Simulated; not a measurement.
# Al2O3 (R-3c): the host for defect calculations, part 2 of 3

Aim: the runs on the perfect crystal Al2O3 (R-3c) that a defect calculation needs first.

Plane-wave PAW DFT, PBEsol; relaxation of the host's cell and atoms (the session's first sound run).

So far. Step 3 (Dielectric tensors of the host): The principal values of the electronic dielectric tensor are 3.26, 3.30 and 3.30. The principal values of the static dielectric tensor are 9.72, 9.72 and 11.81. The relaxed cell has a = 4.774, c = 13.015 Å (conventional setting).

## (4) Primitive cell on a dense mesh

A dense mesh gives the host's converged energy, against which the supercell's sampling is tested.

This step: plane-wave PAW DFT, PBEsol; single point of the host's primitive cell on a dense mesh.

The input, dense/input.yaml:

```yaml
crystal:
  lattice:
    - [2.3869337137, 1.3780968221, 4.3382690299]
    - [-2.3869337137, 1.3780968221, 4.3382690299]
    - [0.0, -2.7561936443, 4.3382690299]
  atoms:
    - { symbol: Al, position: [0.6479208861, 0.6479208861, 0.6479208861] }
    - { symbol: Al, position: [0.8520791139, 0.8520791139, 0.8520791139] }
    - { symbol: Al, position: [0.1479208861, 0.1479208861, 0.1479208861] }
    - { symbol: Al, position: [0.3520791139, 0.3520791139, 0.3520791139] }
    - { symbol: O, position: [0.4441402346, 0.0558597654, 0.75] }
    - { symbol: O, position: [0.9441402346, 0.25, 0.5558597654] }
    - { symbol: O, position: [0.0558597654, 0.75, 0.4441402346] }
    - { symbol: O, position: [0.75, 0.4441402346, 0.0558597654] }
    - { symbol: O, position: [0.25, 0.5558597654, 0.9441402346] }
    - { symbol: O, position: [0.5558597654, 0.9441402346, 0.25] }
basis:
  ecutwfc: 420
  xc_grid: 2
hamiltonian:
  xc: pbesol
kpoints:
  mp_grid: { grid: [7, 7, 7] }
scf:
  occupations: { method: fermi_dirac, width: 0.01 }
  max_iter: 80
```

Started as:

```
> dft run input.yaml --threads 8 --pin off --max-ram 22609MiB --backend cpu --events-out ev --progress --plain --runs-dir out
```

Numbers of over 12 decimals in the logs are rounded to 6 here.

What it wrote:

```text
[...]
Crystal: 10 atoms, lattice volume = 85.622 Å³
Basis set: ecut = 420 eV, 1653 PW (Γ), exchange–correlation on 72×72×72 points (8 copies of the dense FFT grid, shifted against one another)
Bands: 34, of which v1, the nominal top of the filled ones, is band 24 counted from 1 (23 counted from 0)
Symmetry: 12 space group operations
[...]
k-points: 44 of 343
[...]
SCF iter   1: F=—  HF=-5478.899335 eV  |F-HF|=—  |Δ(HF+E_count)|=         —  Δρ=1.61e-2  dr2=1.69e-1  ethr=1.77e-3  ⟨swp⟩=7.5  Hψ=7992  notcnv=0  defer=1
[...]
SCF iter   6: F=-5478.848243 eV  HF=-5478.848243 eV  |F-HF|=3.71e-9  |Δ(HF+E_count)|=   5.96e-8  Δρ=3.21e-6  dr2=1.17e-8  ethr=2.08e-10  ⟨swp⟩=2.0  Hψ=2684  notcnv=0
SCF 1 converged in 6 iterations: F = -5478.848243 eV  dr2 = 1.17e-8
[...]
SCF converged after 6 iterations
Free energy (F): -5478.848243 eV
[...]
Internal energy: -5478.848243 eV  (E = F + TS)
E sigma→0 (E₀):  -5478.848243 eV
Fermi energy:    10.557597 eV
[...]
```

Run time: 1.4 s. Hardware: 8 threads of Arm Neoverse V2, shared host; peak memory 0.47 GiB; 6.2 s of CPU time.

## (5) Self-consistent run

This step: plane-wave PAW DFT, PBEsol; single point of the defect-free supercell, a test of its k-points.

System of this step: Al2O3 (R-3c). The cell holds 80 atoms: 32 Al and 48 O. Its edges and angles: a = 10.280 Å, b = 10.280 Å, c = 10.280 Å, α = 55.3°, β = 55.3°, γ = 55.3°.

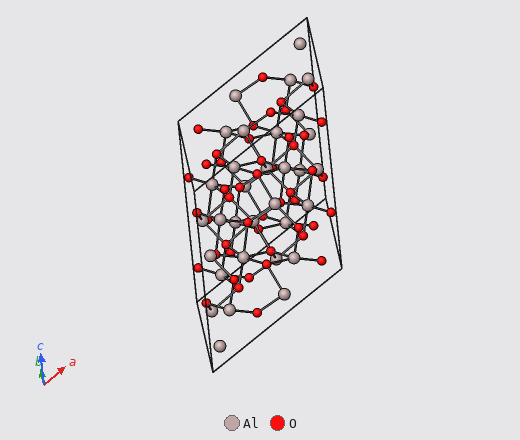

The cell of this step (aluminium light grey, oxygen red). Bonds to atoms that aren't drawn are left out.

The input, pristine.sampling/input.yaml:

```yaml
crystal:
  lattice:
    - [4.7738674274, 2.7561936443, 8.6765380597]
    - [-4.7738674274, 2.7561936443, 8.6765380597]
    - [0.0, -5.5123872885, 8.6765380597]
  atoms:
    - { symbol: Al, position: [0.323960443, 0.323960443, 0.323960443] }
    - { symbol: Al, position: [0.426039557, 0.426039557, 0.426039557] }
    - { symbol: Al, position: [0.073960443, 0.073960443, 0.073960443] }
    - { symbol: Al, position: [0.176039557, 0.176039557, 0.176039557] }
    - { symbol: O, position: [0.2220701173, 0.0279298827, 0.375] }
    - { symbol: O, position: [0.4720701173, 0.125, 0.2779298827] }
    - { symbol: O, position: [0.0279298827, 0.375, 0.2220701173] }
    - { symbol: O, position: [0.375, 0.2220701173, 0.0279298827] }
    - { symbol: O, position: [0.125, 0.2779298827, 0.4720701173] }
    - { symbol: O, position: [0.2779298827, 0.4720701173, 0.125] }
    - { symbol: Al, position: [0.323960443, 0.323960443, 0.823960443] }
    - { symbol: Al, position: [0.426039557, 0.426039557, 0.926039557] }
    - { symbol: Al, position: [0.073960443, 0.073960443, 0.573960443] }
    - { symbol: Al, position: [0.176039557, 0.176039557, 0.676039557] }
    - { symbol: O, position: [0.2220701173, 0.0279298827, 0.875] }
    - { symbol: O, position: [0.4720701173, 0.125, 0.7779298827] }
    - { symbol: O, position: [0.0279298827, 0.375, 0.7220701173] }
    - { symbol: O, position: [0.375, 0.2220701173, 0.5279298827] }
    - { symbol: O, position: [0.125, 0.2779298827, 0.9720701173] }
    - { symbol: O, position: [0.2779298827, 0.4720701173, 0.625] }
    - { symbol: Al, position: [0.323960443, 0.823960443, 0.323960443] }
    - { symbol: Al, position: [0.426039557, 0.926039557, 0.426039557] }
    - { symbol: Al, position: [0.073960443, 0.573960443, 0.073960443] }
    - { symbol: Al, position: [0.176039557, 0.676039557, 0.176039557] }
    - { symbol: O, position: [0.2220701173, 0.5279298827, 0.375] }
    - { symbol: O, position: [0.4720701173, 0.625, 0.2779298827] }
    - { symbol: O, position: [0.0279298827, 0.875, 0.2220701173] }
    - { symbol: O, position: [0.375, 0.7220701173, 0.0279298827] }
    - { symbol: O, position: [0.125, 0.7779298827, 0.4720701173] }
    - { symbol: O, position: [0.2779298827, 0.9720701173, 0.125] }
    - { symbol: Al, position: [0.323960443, 0.823960443, 0.823960443] }
    - { symbol: Al, position: [0.426039557, 0.926039557, 0.926039557] }
    - { symbol: Al, position: [0.073960443, 0.573960443, 0.573960443] }
    - { symbol: Al, position: [0.176039557, 0.676039557, 0.676039557] }
    - { symbol: O, position: [0.2220701173, 0.5279298827, 0.875] }
    - { symbol: O, position: [0.4720701173, 0.625, 0.7779298827] }
    - { symbol: O, position: [0.0279298827, 0.875, 0.7220701173] }
    - { symbol: O, position: [0.375, 0.7220701173, 0.5279298827] }
    - { symbol: O, position: [0.125, 0.7779298827, 0.9720701173] }
    - { symbol: O, position: [0.2779298827, 0.9720701173, 0.625] }
    - { symbol: Al, position: [0.823960443, 0.323960443, 0.323960443] }
    - { symbol: Al, position: [0.926039557, 0.426039557, 0.426039557] }
    - { symbol: Al, position: [0.573960443, 0.073960443, 0.073960443] }
    - { symbol: Al, position: [0.676039557, 0.176039557, 0.176039557] }
    - { symbol: O, position: [0.7220701173, 0.0279298827, 0.375] }
    - { symbol: O, position: [0.9720701173, 0.125, 0.2779298827] }
    - { symbol: O, position: [0.5279298827, 0.375, 0.2220701173] }
    - { symbol: O, position: [0.875, 0.2220701173, 0.0279298827] }
    - { symbol: O, position: [0.625, 0.2779298827, 0.4720701173] }
    - { symbol: O, position: [0.7779298827, 0.4720701173, 0.125] }
    - { symbol: Al, position: [0.823960443, 0.323960443, 0.823960443] }
    - { symbol: Al, position: [0.926039557, 0.426039557, 0.926039557] }
    - { symbol: Al, position: [0.573960443, 0.073960443, 0.573960443] }
    - { symbol: Al, position: [0.676039557, 0.176039557, 0.676039557] }
    - { symbol: O, position: [0.7220701173, 0.0279298827, 0.875] }
    - { symbol: O, position: [0.9720701173, 0.125, 0.7779298827] }
    - { symbol: O, position: [0.5279298827, 0.375, 0.7220701173] }
    - { symbol: O, position: [0.875, 0.2220701173, 0.5279298827] }
    - { symbol: O, position: [0.625, 0.2779298827, 0.9720701173] }
    - { symbol: O, position: [0.7779298827, 0.4720701173, 0.625] }
    - { symbol: Al, position: [0.823960443, 0.823960443, 0.323960443] }
    - { symbol: Al, position: [0.926039557, 0.926039557, 0.426039557] }
    - { symbol: Al, position: [0.573960443, 0.573960443, 0.073960443] }
    - { symbol: Al, position: [0.676039557, 0.676039557, 0.176039557] }
    - { symbol: O, position: [0.7220701173, 0.5279298827, 0.375] }
    - { symbol: O, position: [0.9720701173, 0.625, 0.2779298827] }
    - { symbol: O, position: [0.5279298827, 0.875, 0.2220701173] }
    - { symbol: O, position: [0.875, 0.7220701173, 0.0279298827] }
    - { symbol: O, position: [0.625, 0.7779298827, 0.4720701173] }
    - { symbol: O, position: [0.7779298827, 0.9720701173, 0.125] }
    - { symbol: Al, position: [0.823960443, 0.823960443, 0.823960443] }
    - { symbol: Al, position: [0.926039557, 0.926039557, 0.926039557] }
    - { symbol: Al, position: [0.573960443, 0.573960443, 0.573960443] }
    - { symbol: Al, position: [0.676039557, 0.676039557, 0.676039557] }
    - { symbol: O, position: [0.7220701173, 0.5279298827, 0.875] }
    - { symbol: O, position: [0.9720701173, 0.625, 0.7779298827] }
    - { symbol: O, position: [0.5279298827, 0.875, 0.7220701173] }
    - { symbol: O, position: [0.875, 0.7220701173, 0.5279298827] }
    - { symbol: O, position: [0.625, 0.7779298827, 0.9720701173] }
    - { symbol: O, position: [0.7779298827, 0.9720701173, 0.625] }
basis:
  ecutwfc: 420
  xc_grid: 2
hamiltonian:
  xc: pbesol
kpoints:
  mp_grid: { grid: [1, 1, 1], shift: [0.25, 0.25, 0.25] }
scf:
  occupations: { method: fermi_dirac, width: 0.01 }
  max_iter: 80
```

What it wrote:

```text
[...]
Crystal: 80 atoms, lattice volume = 684.980 Å³
Basis set: ecut = 420 eV, 13367 PW (Γ), exchange–correlation on 144×144×144 points (8 copies of the dense FFT grid, shifted against one another)
Bands: 272, of which v1, the nominal top of the filled ones, is band 192 counted from 1 (191 counted from 0)
Symmetry: 96 space group operations
[...]
k-points: 1
[...]
SCF iter   1: F=—  HF=-43830.857762 eV  |F-HF|=—  |Δ(HF+E_count)|=         —  Δρ=1.57e-2  dr2=1.27e0  ethr=1.77e-3  ⟨swp⟩=7.0  Hψ=1299  notcnv=0  defer=13
[...]
SCF iter   6: F=-43830.467178 eV  HF=-43830.467178 eV  |F-HF|=1.68e-8  |Δ(HF+E_count)|=   5.20e-7  Δρ=5.30e-6  dr2=1.77e-7  ethr=1.78e-10  ⟨swp⟩=2.0  Hψ=418  notcnv=0
SCF 1 converged in 6 iterations: F = -43830.467178 eV  dr2 = 1.77e-7
[...]
SCF converged after 6 iterations
Free energy (F): -43830.467178 eV
[...]
Internal energy: -43830.467178 eV  (E = F + TS)
E sigma→0 (E₀):  -43830.467178 eV
Fermi energy:    10.686522 eV
[...]
```

It took 4.2 s on 8 threads; peak memory 1.4 GiB.

This step gave:

```yaml
energy_over_dense_mesh: 0.003985 eV/atom
```

## (6) Defect free supercell relaxed from its symmetric sites

This cell, the one that will hold the defects, is built from the relaxed host. Its coarser k-points can move the atoms a little, so it is relaxed from the symmetric sites, as the reference for the test of stability.

This step: plane-wave PAW DFT, PBEsol; relaxation of the defect-free supercell from its symmetric sites.

pristine.symmetric/input.yaml, as its differences from pristine.sampling/input.yaml of step 5:

```diff
@@ -96 +96,12 @@
   max_iter: 80
+output:
+  forces: true
+relax:
+  f_tol: 0.01
+  max_steps: 60
+  escape_saddle: false
+checkpoint:
+  write: "../pristine.symmetric.run"
+  compress: false
+  write_wavefunctions: false
+  write_every: 100000
```

What it wrote:

```text
[...]
Crystal: 80 atoms, lattice volume = 684.980 Å³
Basis set: ecut = 420 eV, 13367 PW (Γ), exchange–correlation on 144×144×144 points (8 copies of the dense FFT grid, shifted against one another)
Bands: 272, of which v1, the nominal top of the filled ones, is band 192 counted from 1 (191 counted from 0)
Symmetry: 96 space group operations
[...]
k-points: 1
[...]
SCF iter   1: F=—  HF=-43830.857762 eV  |F-HF|=—  |Δ(HF+E_count)|=         —  Δρ=1.57e-2  dr2=1.27e0  ethr=1.77e-3  ⟨swp⟩=7.0  Hψ=1299  notcnv=0  defer=13
[...]
SCF iter   6: F=-43830.467178 eV  HF=-43830.467178 eV  |F-HF|=1.86e-8  |Δ(HF+E_count)|=   5.18e-7  Δρ=5.24e-6  dr2=1.64e-7  ethr=4.99e-10  ⟨swp⟩=2.0  Hψ=692  notcnv=0
SCF 1 converged in 6 iterations: F = -43830.467178 eV  dr2 = 1.64e-7
[...]
relax step   1: F+E_penalty+E_count = -43830.46717765 eV  Δ(F+E_penalty+E_count) = +0.000e0 eV  max|allowed force component| = 9.058e-3 eV/Å  Δτ_max = 0.0000 Å  (6 SCF iters, dr2 threshold 2.50e-6 eV, accepted)
[...]
SCF iter   2: F=-43830.467178 eV  HF=-43830.467178 eV  |F-HF|=1.26e-8  |Δ(HF+E_count)|=   7.74e-5  Δρ=2.86e-6  dr2=6.83e-8  ethr=2.60e-11  ⟨swp⟩=2.0  Hψ=801  notcnv=0
SCF 2 converged in 2 iterations: F = -43830.467178 eV  dr2 = 6.83e-8
relax step   2: F+E_penalty+E_count = -43830.46717766 eV  Δ(F+E_penalty+E_count) = -1.135e-8 eV  max|allowed force component| = 9.061e-3 eV/Å  Δτ_max = 0.0000 Å  (2 SCF iters, accepted)
SCF converged after 2 iterations
Free energy (F): -43830.467178 eV
[...]
Internal energy: -43830.467178 eV  (E = F + TS)
E sigma→0 (E₀):  -43830.467178 eV
Fermi energy:    10.686504 eV
[...]
--- Forces (eV/Å), atoms counted from 1 ---
  atom   1  Al     0.00000000    -0.00000000    -0.00379128
  atom   2  Al     0.00000000     0.00000000     0.00379128
  atom   3  Al    -0.00000000    -0.00000000    -0.00379128
  atom   4  Al    -0.00000000     0.00000000     0.00379128
  atom   5  O     -0.00906056    -0.00000000    -0.00000000
  atom   6  O     -0.00453028    -0.00784668     0.00000000
  atom   7  O      0.00453028     0.00784668    -0.00000000
  atom   8  O      0.00453028    -0.00784668     0.00000000
  atom   9  O     -0.00453028     0.00784668    -0.00000000
  atom  10  O      0.00906056     0.00000000     0.00000000
  atom  11  Al     0.00000000    -0.00000000    -0.00379128
  atom  12  Al     0.00000000     0.00000000     0.00379128
  atom  13  Al    -0.00000000    -0.00000000    -0.00379128
  atom  14  Al    -0.00000000     0.00000000     0.00379128
  atom  15  O     -0.00906056    -0.00000000    -0.00000000
  atom  16  O     -0.00453028    -0.00784668     0.00000000
  atom  17  O      0.00453028     0.00784668    -0.00000000
  atom  18  O      0.00453028    -0.00784668     0.00000000
  atom  19  O     -0.00453028     0.00784668    -0.00000000
  atom  20  O      0.00906056     0.00000000     0.00000000
  atom  21  Al     0.00000000    -0.00000000    -0.00379128
  atom  22  Al     0.00000000     0.00000000     0.00379128
  atom  23  Al    -0.00000000    -0.00000000    -0.00379128
  atom  24  Al    -0.00000000     0.00000000     0.00379128
  atom  25  O     -0.00906056    -0.00000000    -0.00000000
  atom  26  O     -0.00453028    -0.00784668     0.00000000
  atom  27  O      0.00453028     0.00784668    -0.00000000
  atom  28  O      0.00453028    -0.00784668     0.00000000
  atom  29  O     -0.00453028     0.00784668    -0.00000000
  atom  30  O      0.00906056     0.00000000     0.00000000
  atom  31  Al     0.00000000    -0.00000000    -0.00379128
  atom  32  Al     0.00000000     0.00000000     0.00379128
  atom  33  Al    -0.00000000    -0.00000000    -0.00379128
  atom  34  Al    -0.00000000     0.00000000     0.00379128
  atom  35  O     -0.00906056    -0.00000000    -0.00000000
  atom  36  O     -0.00453028    -0.00784668     0.00000000
  atom  37  O      0.00453028     0.00784668    -0.00000000
  atom  38  O      0.00453028    -0.00784668     0.00000000
  atom  39  O     -0.00453028     0.00784668    -0.00000000
  atom  40  O      0.00906056     0.00000000     0.00000000
[...]
atom  69  O     -0.00453028     0.00784668    -0.00000000
  atom  70  O      0.00906056     0.00000000     0.00000000
  atom  71  Al     0.00000000    -0.00000000    -0.00379128
  atom  72  Al     0.00000000     0.00000000     0.00379128
  atom  73  Al    -0.00000000    -0.00000000    -0.00379128
  atom  74  Al    -0.00000000     0.00000000     0.00379128
  atom  75  O     -0.00906056    -0.00000000    -0.00000000
  atom  76  O     -0.00453028    -0.00784668     0.00000000
  atom  77  O      0.00453028     0.00784668    -0.00000000
  atom  78  O      0.00453028    -0.00784668     0.00000000
  atom  79  O     -0.00453028     0.00784668    -0.00000000
  atom  80  O      0.00906056     0.00000000     0.00000000
  max |Σ_I F_I| component: 6.94e-17 eV/Å
--- Relaxed structure (2 steps of the walk, 2 accepted, 0 SCFs on fresh bases) ---
  F+E_penalty+E_count = -43830.46717766 eV   max|allowed force component| = 9.061e-3 eV/Å
  atoms:
    - { symbol: Al, position: [0.323960443, 0.323960443, 0.323960] }
    - { symbol: Al, position: [0.426039557, 0.426039557, 0.426040] }
    - { symbol: Al, position: [0.073960443, 0.073960443, 0.073960] }
    - { symbol: Al, position: [0.176040, 0.176040, 0.176040] }
    - { symbol: O, position: [0.2220701173, 0.027930, 0.375000] }
    - { symbol: O, position: [0.472070, 0.125, 0.277930] }
    - { symbol: O, position: [0.027930, 0.375, 0.222070] }
    - { symbol: O, position: [0.375, 0.222070, 0.027930] }
    - { symbol: O, position: [0.125, 0.277930, 0.472070] }
    - { symbol: O, position: [0.277930, 0.472070, 0.125] }
    - { symbol: Al, position: [0.323960, 0.323960, 0.823960443] }
    - { symbol: Al, position: [0.426040, 0.426040, 0.926040] }
    - { symbol: Al, position: [0.073960, 0.073960, 0.573960443] }
    - { symbol: Al, position: [0.176039557, 0.176039557, 0.676039557] }
    - { symbol: O, position: [0.222070, 0.027930, 0.875] }
    - { symbol: O, position: [0.472070, 0.125, 0.7779298827] }
    - { symbol: O, position: [0.027930, 0.375000, 0.722070] }
    - { symbol: O, position: [0.375000, 0.222070, 0.527930] }
    - { symbol: O, position: [0.125000, 0.277930, 0.972070] }
    - { symbol: O, position: [0.277930, 0.472070, 0.625] }
    - { symbol: Al, position: [0.323960, 0.823960443, 0.323960] }
    - { symbol: Al, position: [0.426039557, 0.926039557, 0.426040] }
    - { symbol: Al, position: [0.073960, 0.573960443, 0.073960] }
    - { symbol: Al, position: [0.176039557, 0.676039557, 0.176040] }
    - { symbol: O, position: [0.222070, 0.5279298827, 0.375000] }
    - { symbol: O, position: [0.472070, 0.625, 0.277930] }
    - { symbol: O, position: [0.027930, 0.875000, 0.222070] }
    - { symbol: O, position: [0.375, 0.7220701173, 0.027930] }
    - { symbol: O, position: [0.125000, 0.777930, 0.472070] }
    - { symbol: O, position: [0.2779298827, 0.972070, 0.125] }
    - { symbol: Al, position: [0.323960, 0.823960443, 0.823960443] }
    - { symbol: Al, position: [0.426040, 0.926040, 0.926040] }
    - { symbol: Al, position: [0.073960, 0.573960443, 0.573960443] }
    - { symbol: Al, position: [0.176040, 0.676040, 0.676040] }
    - { symbol: O, position: [0.222070, 0.5279298827, 0.875] }
    - { symbol: O, position: [0.4720701173, 0.625, 0.7779298827] }
    - { symbol: O, position: [0.027930, 0.875000, 0.722070] }
    - { symbol: O, position: [0.375, 0.7220701173, 0.527930] }
    - { symbol: O, position: [0.125000, 0.777930, 0.972070] }
    - { symbol: O, position: [0.277930, 0.972070, 0.625] }
    - { symbol: Al, position: [0.823960443, 0.323960, 0.323960] }
    - { symbol: Al, position: [0.926039557, 0.426039557, 0.426040] }
    - { symbol: Al, position: [0.573960443, 0.073960, 0.073960] }
    - { symbol: Al, position: [0.676039557, 0.176039557, 0.176040] }
    - { symbol: O, position: [0.7220701173, 0.027930, 0.375000] }
    - { symbol: O, position: [0.972070, 0.125000, 0.2779298827] }
    - { symbol: O, position: [0.5279298827, 0.375, 0.222070] }
    - { symbol: O, position: [0.875000, 0.222070, 0.027930] }
    - { symbol: O, position: [0.625, 0.277930, 0.472070] }
    - { symbol: O, position: [0.777930, 0.472070, 0.125] }
    - { symbol: Al, position: [0.823960443, 0.323960, 0.823960443] }
    - { symbol: Al, position: [0.926040, 0.426040, 0.926040] }
    - { symbol: Al, position: [0.573960443, 0.073960, 0.573960443] }
    - { symbol: Al, position: [0.676040, 0.176040, 0.676040] }
    - { symbol: O, position: [0.7220701173, 0.027930, 0.875000] }
    - { symbol: O, position: [0.9720701173, 0.125000, 0.777930] }
    - { symbol: O, position: [0.5279298827, 0.375, 0.722070] }
    - { symbol: O, position: [0.875000, 0.222070, 0.5279298827] }
    - { symbol: O, position: [0.625, 0.277930, 0.972070] }
    - { symbol: O, position: [0.7779298827, 0.472070, 0.625000] }
    - { symbol: Al, position: [0.823960443, 0.823960443, 0.323960] }
    - { symbol: Al, position: [0.926039557, 0.926039557, 0.426040] }
    - { symbol: Al, position: [0.573960, 0.573960, 0.073960] }
    - { symbol: Al, position: [0.676039557, 0.676039557, 0.176040] }
    - { symbol: O, position: [0.7220701173, 0.5279298827, 0.375000] }
    - { symbol: O, position: [0.9720701173, 0.625, 0.2779298827] }
    - { symbol: O, position: [0.5279298827, 0.875000, 0.222070] }
    - { symbol: O, position: [0.875000, 0.722070, 0.027930] }
    - { symbol: O, position: [0.625000, 0.777930, 0.472070] }
    - { symbol: O, position: [0.777930, 0.972070, 0.125000] }
    - { symbol: Al, position: [0.823960443, 0.823960443, 0.823960] }
    - { symbol: Al, position: [0.926039557, 0.926039557, 0.926040] }
    - { symbol: Al, position: [0.573960443, 0.573960443, 0.573960443] }
    - { symbol: Al, position: [0.676039557, 0.676039557, 0.676040] }
    - { symbol: O, position: [0.722070, 0.527930, 0.875] }
    - { symbol: O, position: [0.9720701173, 0.625, 0.777930] }
    - { symbol: O, position: [0.5279298827, 0.875000, 0.722070] }
    - { symbol: O, position: [0.875000, 0.722070, 0.527930] }
    - { symbol: O, position: [0.625000, 0.777930, 0.972070] }
    - { symbol: O, position: [0.777930, 0.972070, 0.625000] }
```

It took 7.6 s on 8 threads; peak memory 1.4 GiB; 39 s of CPU time.

Hardly anything moved in the relaxation; the energy changed by under 0.2 meV an atom.

[end of part 2 of 3]

[Logs are printed without paths, hosts, clocks, repeated set-up lines and the standing remarks that a program may print on its own settings, such as how far it seeks lower states.]

[Hosts, paths, dates, database ids (printed as entryN), source tags and the programs' standing remarks are cut or masked in the printed files.]

[Runs of the host that timed out are not shown.]

[For some hosts the program warned that the k-mesh of the response run may be too coarse for force constants and the static dielectric constant; such warnings are not always shown.]
